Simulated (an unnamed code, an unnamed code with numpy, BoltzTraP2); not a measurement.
# Band extrema and thermoelectric coefficients of Al2O3 (Corundum), part 2 of 3

Aim: where do the bands of Al2O3 (Corundum) have their extrema, how heavy are electrons and holes, and what Seebeck coefficient follows?

unnamed code; DFT LDA, scalar-relativistic, plane waves, PAW.

So far, gap on the ground-state mesh (eV): step 2 (a first look on a coarse mesh) 6.16; step 3 (relaxing the atoms, smearing width 0.02 eV) 6.18.

## (5) Curvature at the band edges

The curvature is taken from levels at small steps around each extremum, in 13 directions and at two step lengths.

The input, input.yaml:

```yaml
crystal:
  lattice:
    - [2.3802500188, 1.3742379891, 4.331867]
    - [-2.3802500188, 1.3742379891, 4.331867]
    - [0.0, -2.7484759782, 4.331867]
  atoms:
    - { symbol: Al, position: [0.3520371643, 0.3520371643, 0.3520371643] }
    - { symbol: Al, position: [0.1479628357, 0.1479628357, 0.1479628357] }
    - { symbol: Al, position: [0.6479628357, 0.6479628357, 0.6479628357] }
    - { symbol: Al, position: [0.8520371643, 0.8520371643, 0.8520371643] }
    - { symbol: O, position: [0.5556425398, 0.9443574602, 0.25] }
    - { symbol: O, position: [0.25, 0.5556425398, 0.9443574602] }
    - { symbol: O, position: [0.9443574602, 0.25, 0.5556425398] }
    - { symbol: O, position: [0.4443574602, 0.0556425398, 0.75] }
    - { symbol: O, position: [0.75, 0.4443574602, 0.0556425398] }
    - { symbol: O, position: [0.0556425398, 0.75, 0.4443574602] }
kpoints:
  mp_grid: { grid: [6, 6, 6] }
hamiltonian:
  xc: lda
scf:
  occupations: { method: gaussian, width: 0.01 }
  n_extra_bands: 16
output:
  eigenvalues: true
  eigenstates:
    kpoints:
      - [0.0, 0.0, 0.0]
      - [0.003030628, -0.003030628, 0.0]
      - [0.001749734, 0.001749734, -0.003499468]
      - [0.005515504, 0.005515504, 0.005515504]
      - [0.003380227, -0.000905729, -0.002474498]
      - [0.000905729, -0.003380227, 0.002474498]
      - [0.006043028, 0.001757073, 0.003900051]
      - [-0.001757073, -0.006043028, -0.003900051]
      [... 151 more points cut here ...]
checkpoint:
  read: start.run
  write: ck
  compress: false
  write_wavefunctions: false
  write_every: 100000
```

Started as:

```
> dft run input.yaml --threads 4 --pin off --max-ram 16384MiB --backend cpu --events-out ev --progress --plain --runs-dir out
```

Numbers of over 12 decimals in the logs are rounded to 6 here.

What it wrote:

```text
[...]
Crystal: 10 atoms, lattice volume = 85.018 Å³
Basis set: ecut = 420 eV, 1653 PW (Γ)
Bands: 40, of which v1, the nominal top of the filled ones, is band 24 counted from 1 (23 counted from 0)
Symmetry: 12 space group operations
[...]
k-points: 32 of 216
[...]
SCF iter   2: F=-5399.826875 eV  HF=-5399.826875 eV  |F-HF|=7.28e-12  |Δ(HF+E_count)|=   1.41e-7  Δρ=2.41e-7  dr2=5.64e-11  ethr=1.00e-12  ⟨swp⟩=5.2  Hψ=4082  notcnv=0
SCF 1 converged in 2 iterations: F = -5399.826875 eV  dr2 = 5.64e-11
[...]
SCF converged after 2 iterations
Free energy (F): -5399.826875 eV
[...]
Internal energy: -5399.826875 eV  (E = F + TS)
E sigma→0 (E₀):  -5399.826875 eV
Fermi energy:    10.464067 eV
[...]
--- Band table (eV; the first three rows and the last of 32) ---
  k-point 0: bands = [... 20 lower, 6.8889, 7.3555, 7.3555, 7.3744, 13.5537, 16.3493, 17.9245, 18.7533, ... 12 higher]
  k-point 1: bands = [... 20 lower, 6.6926, 7.0411, 7.3148, 7.3302, 14.1732, 16.8494, 17.5205, 18.3331, ... 12 higher]
  k-point 2: bands = [... 20 lower, 6.5315, 6.8368, 7.1624, 7.1973, 15.4580, 17.0199, 17.3183, 17.7488, ... 12 higher]
  k-point 31: bands = [... 20 lower, 7.0158, 7.0158, 7.0158, 7.0158, 15.9374, 15.9374, 18.2398, 18.2398, ... 12 higher]
```

The job ended after 11 s (4 threads of Arm Neoverse N1, shared host; peak memory 0.49 GiB; 43 s of CPU time).

Numbers from this step:

```
gap                             : 6.179 eV
least direct gap at the extrema : 6.179 eV
```

Principal masses from central differences at 0.008 and 0.03 1/Å; none where several bands meet, where no mass tensor could be fitted or where the gap at the point is too small for a parabola. Band extrema:

| band | point | k1 | k2 | k3 | valleys in the zone | degeneracy | E - E_VBM (eV) | direct gap there (eV) | m1 (m_e) | m2 (m_e) | m3 (m_e) | DOS mass of one valley (m_e) | conductivity mass (m_e) | non-parabolicity (1/eV) |
| --- | --- | --- | --- | --- | --- | --- | --- | --- | --- | --- | --- | --- | --- | --- |
| conduction | Γ | 0 | 0 | 0 | 1 | 1 | 6.179 | 6.179 | 0.382 | 0.382 | 0.411 | 0.392 | 0.391 | - |
| valence | Γ | 0 | 0 | 0 | 1 | 1 | 0 | 6.179 | - | - | - | - | - | - |
| valence | F | 0 | -0.5 | -0.5 | 3 | 1 | -0.237 | 9.634 | 1.02 | 3.02 | 13.2 | 3.44 | 2.16 | - |

Cartesian directions of the cell. Directional masses, by row:

| band | point | branch from the edge | offset from the edge (eV) | m along 100 (m_e) | m along 010 (m_e) | m along 001 (m_e) | m along 110 (m_e) | m along 101 (m_e) | m along 011 (m_e) | m along 111 (m_e) |
| --- | --- | --- | --- | --- | --- | --- | --- | --- | --- | --- |
| conduction | Γ | 1 | 0 | 0.382 | 0.382 | 0.411 | 0.382 | 0.396 | 0.396 | 0.391 |
| valence | Γ | 1 | 0 | 7.16 | 7.12 | 0.352 | 7.14 | 0.945 | 0.921 | 1.6 |
| valence | Γ | 2 | 0.019 | - | - | 26.1 | - | - | - | 13.8 |
| valence | Γ | 3 | 0.019 | 0.46 | 0.46 | 26.1 | 0.46 | 0.772 | 0.689 | 0.678 |
| valence | F | 1 | 0 | 1.41 | 3.49 | 2.55 | 1.16 | 1.4 | 2.3 | 1.14 |

Band alignment, in eV, zero at the valence-band maximum:

```csv
,energy (eV)
conduction Γ,6.18
valence Γ,0.00
valence Γ,-0.02
valence Γ,-0.02
valence F,-0.24
```

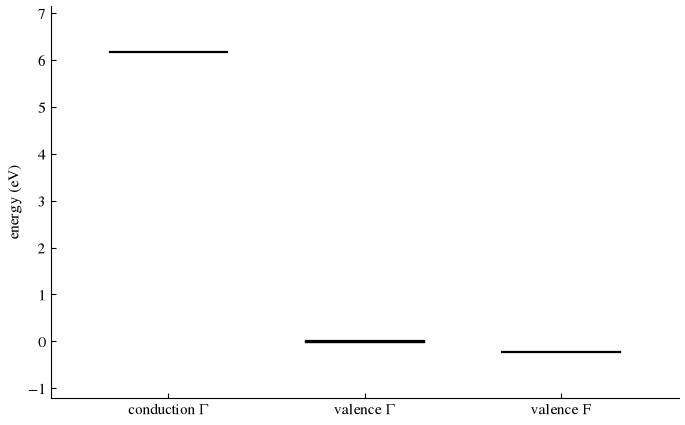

Band alignment.

The refined gap is 6.179 eV, within a few meV of the value on the ground-state mesh.

## (6) Boltzmann transport at constant relaxation time

Boltzmann transport with one relaxation time: doping only moves the chemical potential, and τ drops out of the Seebeck and Hall coefficients.

This step: DFT LDA, scalar-relativistic, plane waves, PAW (unnamed code with numpy post-processing).

This step gave:

- hole density-of-states mass at 300 K: 10.2 m_e, all valleys
- electron density-of-states mass at 300 K: 0.394 m_e, all valleys; rough where light
- gap used: 6.179 eV

Rigid bands, constant relaxation time; rows that the mesh does not resolve are left out; y agrees with x. Transport, by row, the first 40 of 47 rows:

```csv
T (K),"doping (cm^-3, + holes)",mu - E_VBM (eV),S x (uV/K),S z (uV/K),sigma/tau x (1/(Ω m s)),sigma/tau z (1/(Ω m s)),kappa_e/tau x (W/(m K s)),kappa_e/tau z (W/(m K s)),S² sigma/tau x (W/(m K² s)),S² sigma/tau z (W/(m K² s)),"R_H, B along z (cm³/C)",Lorenz number (1e-8 V²/K²),conductivity mass (m_e),minority/majority carriers,mean S with tau ~ 1/DOS (uV/K)
300,-1.00e21,6.969,-13.4,-13.7,5.41e19,4.94e19,3.93e14,3.60e14,9.71e9,9.32e9,-0.00623,2.42,0.536,6.90e-118,-4.4
300,-3.00e20,6.562,-28,-27.9,1.90e19,1.75e19,1.37e14,1.26e14,1.49e10,1.36e10,-0.0208,2.4,0.456,1.60e-110,-15.2
300,-1.00e20,6.368,-55.7,-55.6,6.75e18,6.24e18,4.69e13,4.34e13,2.10e10,1.93e10,-0.0625,2.32,0.428,8.60e-107,-34
300,-3.00e19,6.26,-112.7,-111.8,2.09e18,1.96e18,1.33e13,1.24e13,2.66e10,2.45e10,-0.208,2.12,0.413,1.90e-104,-79.8
300,-3.00e18,6.165,-281.2,-281.3,2.14e17,2.00e17,1.23e12,1.14e12,1.69e10,1.58e10,-2.09,1.9,0.404,7.50e-102,-235.4
300,-1.00e18,6.133,-373.2,-373.3,7.15e16,6.68e16,4.04e11,3.75e11,9.96e9,9.30e9,-6.26,1.88,0.403,7.50e-101,-325.6
300,-1.00e17,6.073,-570.4,-570.5,7.16e15,6.68e15,4.02e10,3.73e10,2.33e9,2.17e9,-62.6,1.87,0.403,7.90e-99,-521.9
300,1.00e17,0.2331,967.3,989.7,7.35e14,9.11e14,3.43e9,4.75e9,6.88e8,8.92e8,59.9,1.63,3.55,8.00e-99,958.5
300,1.00e18,0.1735,768.9,791.2,7.35e15,9.11e15,3.43e10,4.75e10,4.35e9,5.70e9,5.99,1.63,3.55,8.00e-101,760.1
300,3.00e18,0.1451,674.3,696.6,2.20e16,2.73e16,1.03e11,1.43e11,1.00e10,1.33e10,2,1.63,3.55,8.80e-102,665.4
300,1.00e19,0.1139,570.5,592.8,7.35e16,9.12e16,3.44e11,4.76e11,2.39e10,3.20e10,0.599,1.63,3.55,7.90e-103,561.7
300,3.00e19,0.0852,475.9,498.2,2.20e17,2.74e17,1.03e12,1.43e12,4.99e10,6.80e10,0.2,1.63,3.55,8.70e-104,467.1
300,1.00e20,0.0532,372.3,394.4,7.35e17,9.19e17,3.47e12,4.81e12,1.02e11,1.43e11,0.0604,1.64,3.54,7.60e-105,363.5
300,3.00e20,0.022,278.1,299.7,2.21e18,2.80e18,1.07e13,1.48e13,1.71e11,2.52e11,0.0205,1.67,3.51,7.60e-106,269.2
300,1.00e21,-0.0191,176.9,196.2,7.37e18,9.89e18,3.80e13,5.43e13,2.31e11,3.81e11,0.00651,1.76,3.43,4.60e-107,166.6
600,-1.00e21,6.965,-26.7,-26.6,5.38e19,4.92e19,7.78e14,7.10e14,3.84e10,3.48e10,-0.00625,2.41,0.539,6.10e-59,-10.2
600,-3.00e20,6.556,-55,-54.8,1.89e19,1.74e19,2.60e14,2.39e14,5.71e10,5.20e10,-0.0208,2.3,0.461,5.50e-55,-30.6
600,-1.00e20,6.357,-104.8,-104.3,6.68e18,6.17e18,8.52e13,7.87e13,7.33e10,6.72e10,-0.0625,2.13,0.433,7.90e-53,-69.8
600,-3.00e19,6.234,-184.5,-183.7,2.06e18,1.91e18,2.42e13,2.25e13,7.01e10,6.45e10,-0.208,1.96,0.421,2.80e-51,-141.4
600,-1.00e19,6.159,-270.7,-270,6.92e17,6.44e17,7.87e12,7.29e12,5.07e10,4.69e10,-0.625,1.89,0.417,3.70e-50,-223.7
600,-3.00e18,6.09,-371.3,-370.6,2.08e17,1.94e17,2.33e12,2.16e12,2.87e10,2.66e10,-2.08,1.86,0.415,4.60e-49,-322.5
600,-1.00e18,6.031,-465,-464.3,6.95e16,6.47e16,7.76e11,7.18e11,1.50e10,1.40e10,-6.25,1.86,0.415,4.30e-48,-415.7
600,-1.00e17,5.911,-663,-662.3,6.96e15,6.48e15,7.74e10,7.17e10,3.06e9,2.84e9,-62.5,1.85,0.415,4.40e-46,-613.4
600,1.00e17,0.5111,1036,1057,6.95e14,1.03e15,6.30e9,1.00e10,7.46e8,1.15e9,71.4,1.56,3.5,4.40e-46,1012
600,1.00e18,0.392,837.5,858.2,6.95e15,1.03e16,6.30e10,1.00e11,4.88e9,7.56e9,7.14,1.56,3.5,4.40e-48,813.4
600,3.00e18,0.3352,742.8,763.5,2.08e16,3.08e16,1.89e11,3.00e11,1.15e10,1.79e10,2.38,1.56,3.5,4.90e-49,718.7
600,1.00e19,0.2728,639.1,659.7,6.95e16,1.03e17,6.30e11,1.00e12,2.84e10,4.47e10,0.714,1.56,3.5,4.40e-50,615
600,3.00e19,0.2158,544.4,565.1,2.08e17,3.08e17,1.89e12,3.01e12,6.18e10,9.84e10,0.238,1.56,3.5,4.90e-51,520.3
600,1.00e20,0.1528,440.8,461.4,6.94e17,1.03e18,6.32e12,1.01e13,1.35e11,2.19e11,0.0716,1.57,3.5,4.30e-52,416.5
600,3.00e20,0.0938,346.5,366.8,2.08e18,3.10e18,1.91e13,3.05e13,2.49e11,4.17e11,0.0241,1.58,3.5,4.60e-53,321.7
600,1.00e21,0.0237,244.2,263.5,6.85e18,1.05e19,6.51e13,1.05e14,4.09e11,7.27e11,0.00739,1.62,3.5,3.60e-54,217.7
900,-1.00e21,6.959,-40,-39.7,5.35e19,4.89e19,1.14e15,1.04e15,8.57e10,7.71e10,-0.00626,2.36,0.542,3.70e-39,-16.1
900,-3.00e20,6.546,-80.7,-80.2,1.86e19,1.71e19,3.68e14,3.38e14,1.21e11,1.10e11,-0.0209,2.19,0.467,2.50e-36,-47.1
900,-1.00e20,6.336,-143.7,-143.1,6.56e18,6.06e18,1.19e14,1.10e14,1.36e11,1.24e11,-0.0626,2.01,0.441,1.10e-34,-101.4
900,-3.00e19,6.193,-232.8,-232,2.01e18,1.87e18,3.45e13,3.19e13,1.09e11,1.00e11,-0.209,1.9,0.43,2.40e-33,-185
900,-1.00e19,6.092,-322.7,-321.9,6.76e17,6.27e17,1.13e13,1.05e13,7.04e10,6.50e10,-0.626,1.86,0.427,2.60e-32,-272.7
900,-3.00e18,5.994,-424.7,-423.9,2.03e17,1.89e17,3.38e12,3.12e12,3.67e10,3.39e10,-2.09,1.84,0.426,3.10e-31,-373.9
900,-1.00e18,5.907,-518.8,-518,6.79e16,6.30e16,1.12e12,1.04e12,1.83e10,1.69e10,-6.26,1.84,0.425,2.90e-30,-467.8
900,-1.00e17,5.728,-717,-716.2,6.79e15,6.30e15,1.12e11,1.04e11,3.49e9,3.23e9,-62.6,1.84,0.425,2.90e-28,-665.8
900,1.00e17,0.8101,1080,1094,6.24e14,1.00e15,8.14e9,1.22e10,7.27e8,1.20e9,76.5,1.41,3.76,2.90e-28,1048
```

Mean of the diagonal. The Seebeck coefficient by p-type doping:

```
p-type doping (cm^-3)  300 K (μV/K)  600 K (μV/K)  900 K (μV/K)
               1.0e17           975          1043          1085
               1.0e18           776           844           886
               3.0e18           682           750           792
               1.0e19           578           646           688
               3.0e19           483           551           593
               1.0e20           380           448           490
               3.0e20           285           353           395
               1.0e21           183           251           293
```

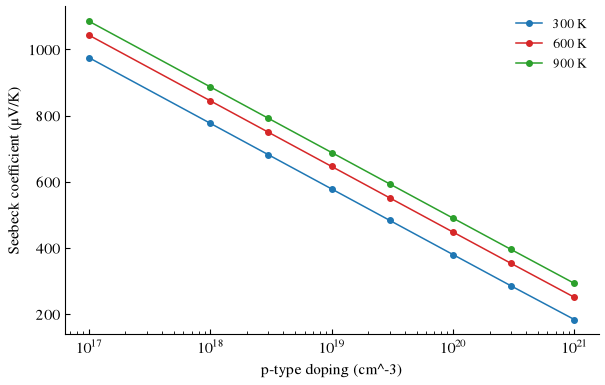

Seebeck coefficient against p-type doping.

The density of states has structure finer than the step of the table below, so its rows give means over 0.5 eV, whole bins alone (the curve runs from -1.5 to 7.66 eV). Peaks (eV: height): -1.30: 14.4, -0.98: 9.35, -0.74: 9.99, -0.30: 12.3.

The density of states by energy, zero at the valence-band maximum; means over each step:

```csv
energy (eV),density of states (states/eV/cell)
-1.0,7.70
-0.5,8.94
0.0,2.41
0.5,0
1.0,0
1.5,0
2.0,0
2.5,0
3.0,0
3.5,0
4.0,0
4.5,0
5.0,0
5.5,0
6.0,0.00376
6.5,0.0932
7.0,0.195
```

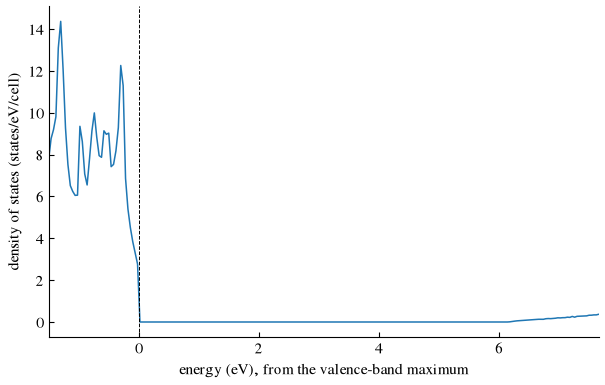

Density of states, plotted against energy.

Settings: bands on 12×12×12 points, 1093 star functions (5 a point), sums on 70×70×70; no shift of the gap.

The thermal density-of-states mass of electrons, 0.39 mₑ, agrees with 0.39 mₑ from the curvature and the valley count.

(Part 2 of 3 ends here.)

[Launcher and loader lines and one remark on files are left out of these logs.]

[Logs are printed without paths, hosts, clocks, repeated set-up lines and the standing remarks that a program may print on its own settings, such as how far it seeks lower states.]

[Hosts, paths, dates, database ids (printed as entryN), source tags and the programs' standing remarks are cut or masked in the printed files.]
